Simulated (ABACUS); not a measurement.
Single-point calculation at one volume of an equation of state of TlI (part 1 of 2)

- system: TlI (2 atoms in the cell)
- method: Kohn-Sham DFT of a periodic cell, PBE, PseudoDojo NC SR 0.4.1 PBE standard, no spin polarisation (ABACUS 3.10.1)

The structure derives from an entry of the Crystallography Open Database. It belongs to a series of runs on one base structure; here: volume scaled by 0.98.

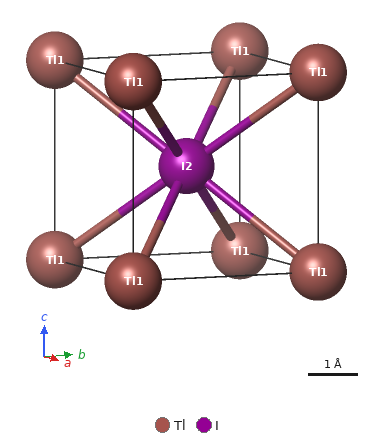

**Figure 1.** The structure (ball-and-stick view of the cell of the calculation, seen slightly off an axis; atoms are numbered from 1 in the order of the input). Near neighbours in the crystal (not all of them lie inside the picture): Tl has 8 I at 3.61 Å; I has 8 Tl at 3.61 Å.

## Input file
```
INPUT_PARAMETERS
suffix              TlI
calculation         scf
basis_type          lcao
pseudo_dir          ./
orbital_dir         ./
symmetry            1
dft_functional      pbe
ecutwfc             100
pseudo_rcut         10
nspin               1
nbands              13
ks_solver           genelpa
smearing_method     fd
smearing_sigma      0.00367493
scf_thr             1e-07
scf_nmax            100
mixing_type         broyden
mixing_beta         0.7
cal_force           1
cal_stress          1
out_mul             1
```

## File STRU
```
ATOMIC_SPECIES
Tl 204.3800 Tl.upf
I 126.9045 I.upf

NUMERICAL_ORBITAL
Tl_confined-atom_8au_1s1p1d.orb
I_confined-atom_8au_1s1p.orb

LATTICE_CONSTANT
1.8897261246

LATTICE_VECTORS
4.1698246544 0.0000000000 0.0000000000
0.0000000000 4.1698246544 0.0000000000
0.0000000000 0.0000000000 4.1698246544

ATOMIC_POSITIONS
Direct

Tl
0.0
1
0.0000000000 0.0000000000 0.0000000000 1 1 1

I
0.0
1
0.5000000000 0.5000000000 0.5000000000 1 1 1
```

## File KPT
```
K_POINTS
0
Gamma
6 6 6 0 0 0
```

Hardware: 4 threads of Intel Xeon (Sapphire Rapids), 64 GiB of memory available, shared host.

Command:
```bash
OMP_NUM_THREADS=1 mpirun -np 4 abacus > log
```

## Log
```
ABACUS v3.10.1

               Atomic-orbital Based Ab-initio Computation at UStc

 ------------------------------------------------------------------------------------

 READING GENERAL INFORMATION
                           global_out_dir = OUT.TlI/
                           global_in_card = INPUT
                               pseudo_dir = ./
                              orbital_dir = ./
                                    DSIZE = 4
                                    GSIZE = 1

 READING UNITCELL INFORMATION
                                    ntype = 2
                  lattice constant (Bohr) = 1.88973
              lattice constant (Angstrom) = 1

 READING ATOM TYPE 1
                               atom label = Tl
                      L=0, number of zeta = 1
                      L=1, number of zeta = 1
                      L=2, number of zeta = 1
             number of atom for this type = 1

 READING ATOM TYPE 2
                               atom label = I
                      L=0, number of zeta = 1
                      L=1, number of zeta = 1
             number of atom for this type = 1

                        TOTAL ATOM NUMBER = 2
DIRECT COORDINATES
    atom                   x                   y                   z     mag                  vx                  vy                  vz
taud_Tl1            0.0000000000        0.0000000000        0.0000000000  0.0000        0.0000000000        0.0000000000        0.0000000000
taud_I1            0.5000000000        0.5000000000        0.5000000000  0.0000        0.0000000000        0.0000000000        0.0000000000

                          Volume (Bohr^3) = 489.272
                             Volume (A^3) = 72.5025

 Lattice vectors: (Cartesian coordinate: in unit of a_0)
             +4.16982                  +0                  +0
                   +0            +4.16982                  +0
                   +0                  +0            +4.16982
 Reciprocal vectors: (Cartesian coordinate: in unit of 2 pi/a_0)
            +0.239818                  -0                  +0
                   -0           +0.239818                  -0
                   +0                  -0           +0.239818
 The esolver type has been set to : ksdft_lcao

                PAO radial cut off (Bohr) = 10

 Read in pseudopotential file is Tl.upf
                     pseudopotential type = NC
          exchange-correlation functional = PBE
                 nonlocal core correction = 1
                        valence electrons = 13
                                     lmax = 2
                           number of zeta = 3
                     number of projectors = 6
                           L of projector = 0
                           L of projector = 0
                           L of projector = 1
                           L of projector = 1
                           L of projector = 2
                           L of projector = 2
                PAO radial cut off (Bohr) = 10

 Read in pseudopotential file is I.upf
                     pseudopotential type = NC
          exchange-correlation functional = PBE
                 nonlocal core correction = 1
                        valence electrons = 7
                                     lmax = 2
                           number of zeta = 2
                     number of projectors = 6
                           L of projector = 0
                           L of projector = 0
                           L of projector = 1
                           L of projector = 1
                           L of projector = 2
                           L of projector = 2
     initial pseudo atomic orbital number = 13

 SETUP THE ELECTRONS NUMBER
            electron number of element Tl = 13
      total electron number of element Tl = 13
             electron number of element I = 7
       total electron number of element I = 7
            AUTOSET number of electrons:  = 20
                           occupied bands = 10
                                   NLOCAL = 13
                                   NBANDS = 13
                                   NBANDS = 13
                                   NLOCAL = 13

%%%%%%%%%%%%%%%%%%%%%%%%%%%%%%%%%%%%%%%%%%%%%%%%%%%%%%%%%%%%%%%%%%%%%%%%%%%%%%%%%%%%%%%%%%%%%%%%%%%%%%%%%%
 Warning: the number of valence electrons in pseudopotential > 3 for Tl: [Xe] 4f14 5d10 6s2 6p1
 Pseudopotentials with additional electrons can yield (more) accurate outcomes, but may be less efficient.
 If you're confident that your chosen pseudopotential is appropriate, you can safely ignore this warning.
%%%%%%%%%%%%%%%%%%%%%%%%%%%%%%%%%%%%%%%%%%%%%%%%%%%%%%%%%%%%%%%%%%%%%%%%%%%%%%%%%%%%%%%%%%%%%%%%%%%%%%%%%%

 SETUP THE PLANE WAVE BASIS
 energy cutoff for charge/potential (unit:Ry) = 400
            fft grid for charge/potential = [ 54, 54, 54 ]
                        fft grid division = [ 2, 2, 2 ]
        big fft grid for charge/potential = [ 27, 27, 27 ]
                                     nbxx = 5103
                                     nrxx = 40824

 SETUP PLANE WAVES FOR CHARGE/POTENTIAL
                    number of plane waves = 66299
                         number of sticks = 1993

 PARALLEL PW FOR CHARGE/POTENTIAL
     PROC   COLUMNS(POT)             PW
        1            499          16575
        2            499          16575
        3            498          16574
        4            497          16575
 --------------- sum -------------------
        4           1993          66299
                            number of |g| = 514
                                  max |g| = 36.1755
                                  min |g| = 0.0575128

----------- Double Check Mixing Parameters Begin ------------
mixing_type: broyden
mixing_beta: 0.7
mixing_gg0: 1
mixing_gg0_min: 0.1
mixing_ndim: 8
----------- Double Check Mixing Parameters End ------------

 LATTICE VECTORS: (CARTESIAN COORDINATE: IN UNIT OF A0)
             +4.16982                  +0                  +0
                   +0            +4.16982                  +0
                   +0                  +0            +4.16982
                       right hand lattice = 1
                                   NORM_A = 4.16982
                                   NORM_B = 4.16982
                                   NORM_C = 4.16982
                           ALPHA (DEGREE) = 90
                           BETA  (DEGREE) = 90
                           GAMMA (DEGREE) = 90

 The lattice vectors have been changed (STRU_SIMPLE.cif)

(for optimal symmetric configuration:)
                             BRAVAIS TYPE = 1
                     BRAVAIS LATTICE NAME = 01. Cubic P (simple)
                                    ibrav = 1
                                    IBRAV = 1
                                  BRAVAIS = SIMPLE CUBIC
                       LATTICE CONSTANT A = 4.16982
Original cell was already a primitive cell.
                        ROTATION MATRICES = 48
              PURE POINT GROUP OPERATIONS = 48
                   SPACE GROUP OPERATIONS = 48
                              POINT GROUP = O_h
               POINT GROUP IN SPACE GROUP = O_h

 SETUP K-POINTS
                                    nspin = 1
                   Input type of k points = Monkhorst-Pack(Gamma)
                                   nkstot = 216
                       right hand lattice = 1
(for reciprocal lattice: )
                             BRAVAIS TYPE = 1
                     BRAVAIS LATTICE NAME = 01. Cubic P (simple)
                                    ibrav = 1
                       right hand lattice = 1
(for k-lattice: )
                             BRAVAIS TYPE = 1
                     BRAVAIS LATTICE NAME = 01. Cubic P (simple)
                                    ibrav = 1
                       right hand lattice = 1
                        ROTATION MATRICES = 48
                               nkstot_ibz = 20
K-POINTS REDUCTION ACCORDING TO SYMMETRY
     IBZ    DIRECT_X    DIRECT_Y    DIRECT_Z  WEIGHT  ibz2bz
       1  0.00000000  0.00000000  0.00000000  0.0046       0
       2  0.16666667  0.00000000  0.00000000  0.0278       1
       3  0.33333333  0.00000000  0.00000000  0.0278       2
       4  0.50000000  0.00000000  0.00000000  0.0139       3
       5  0.16666667  0.16666667  0.00000000  0.0556       7
       6  0.33333333  0.16666667  0.00000000  0.1111       8
       7  0.50000000  0.16666667  0.00000000  0.0556       9
       8  0.33333333  0.33333333  0.00000000  0.0556      14
       9  0.50000000  0.33333333  0.00000000  0.0556      15
      10  0.50000000  0.50000000  0.00000000  0.0139      21
      11  0.16666667  0.16666667  0.16666667  0.0370      43
      12  0.33333333  0.16666667  0.16666667  0.1111      44
      13  0.50000000  0.16666667  0.16666667  0.0556      45
      14  0.33333333  0.33333333  0.16666667  0.1111      50
      15  0.50000000  0.33333333  0.16666667  0.1111      51
      16  0.50000000  0.50000000  0.16666667  0.0278      57
      17  0.33333333  0.33333333  0.33333333  0.0370      86
      18  0.50000000  0.33333333  0.33333333  0.0556      87
      19  0.50000000  0.50000000  0.33333333  0.0278      93
      20  0.50000000  0.50000000  0.50000000  0.0046     129

                               nkstot now = 20
[... K-POINTS DIRECT COORDINATES: 20 rows ...]

           k-point number in this process = 20
       minimum distributed K point number = 20
[... stars of the k points ...]

[... K-POINTS CARTESIAN COORDINATES: 20 rows ...]

[... K-POINTS DIRECT COORDINATES: 20 rows ...]

 SETUP PLANE WAVES FOR WAVE FUNCTIONS
     energy cutoff for wavefunc (unit:Ry) = 100
              fft grid for wave functions = [ 54, 54, 54 ]
                    number of plane waves = 10059
                         number of sticks = 561

 PARALLEL PW FOR WAVE FUNCTIONS
     PROC   COLUMNS(POT)             PW
        1            140           2514
        2            140           2514
        3            140           2514
        4            141           2517
 --------------- sum -------------------
        4            561          10059

 SET NONLOCAL PSEUDOPOTENTIAL PROJECTORS
 SET NONLOCAL PSEUDOPOTENTIAL PROJECTORS
 max number of nonlocal projetors among all species is 6

 -------------------------------------------
 SELF-CONSISTENT
 -------------------------------------------

 SETUP SEARCHING RADIUS FOR PROGRAM TO SEARCH ADJACENT ATOMS
                  longest orb rcut (Bohr) = 8
   longest nonlocal projector rcut (Bohr) = 2.62
                     search radius (Bohr) = 21.2
              searching radius is (Bohr)) = 21.2
         searching radius unit is (Bohr)) = 1.89
                         PeriodicBoundary = 1
                        Radius(unit:lat0) = 11.2
                                   glayer = [ 4, 4, 4 ]
                             glayer_minus = [ 3, 3, 3 ]

Find the coordinate range of the input atom(unit:lat0).
                                  min_tau = [ -12.5, -12.5, -12.5 ]
                                  max_tau = [ 14.6, 14.6, 14.6 ]
                                BoxNumber = [ 7, 7, 7 ]
```
